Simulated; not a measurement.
# SrO: band edges and thermopower

SrO (space group Fm3̄m, No. 225), a = 5.133 Å. The bands were computed in Quantum ESPRESSO with LDA on 18 × 18 × 18 k-points. The Boltzmann equation is solved for rigid bands with a constant relaxation time τ.

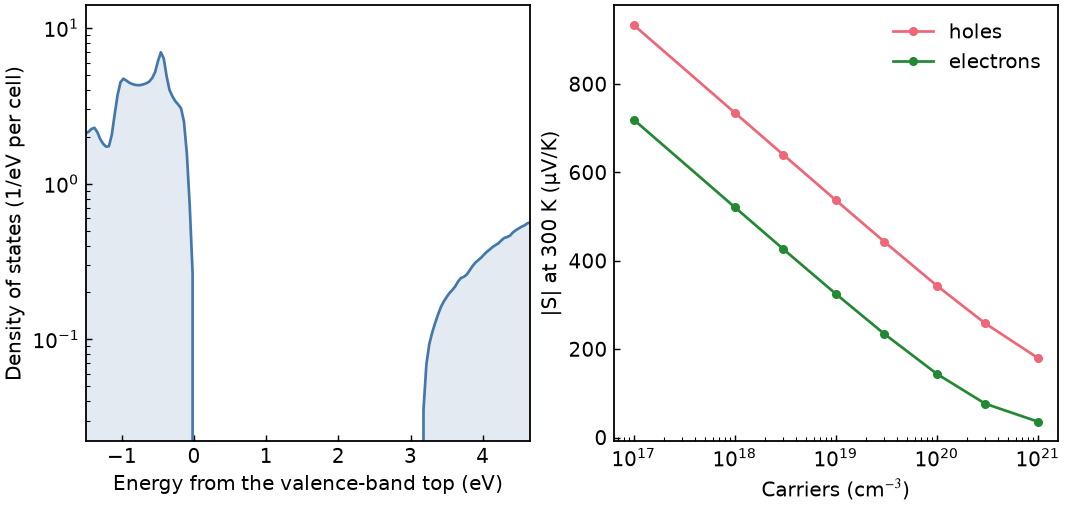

The computed gap is 3.16 eV; gaps from LDA are as a rule too small. Within 0.3 eV of the edges of the gap the cell has 0.66 states below and 0.034 above, both spins counted. Where an edge holds more states, the same number of carriers leaves the Fermi level further out of the band, so |S| is larger for holes: 344 against 144 µV/K for electrons at 10²⁰ cm⁻³.

Wall times in the study that this comes from, which may hold more runs than are used here (Quantum ESPRESSO's pw.x, LDA, SrO, 2 atoms, cutoff 84 Ry), all on 4 MPI ranks of Intel Xeon 6975P-C (Granite Rapids), shared host:

| run | k-mesh | dense mesh | wall time |
| --- | --- | --- | --- |
| SCF | 8×8×8 | – | 4.3 s |
| states at fixed density | 18×18×18 | 18×18×18 | 14 s |
| bands at fixed density | – | – | 15 s |

Each time is that of one step. Some steps read the files of earlier runs, which need not all be listed here.

[This study's Quantum ESPRESSO runs used version 7.5.]
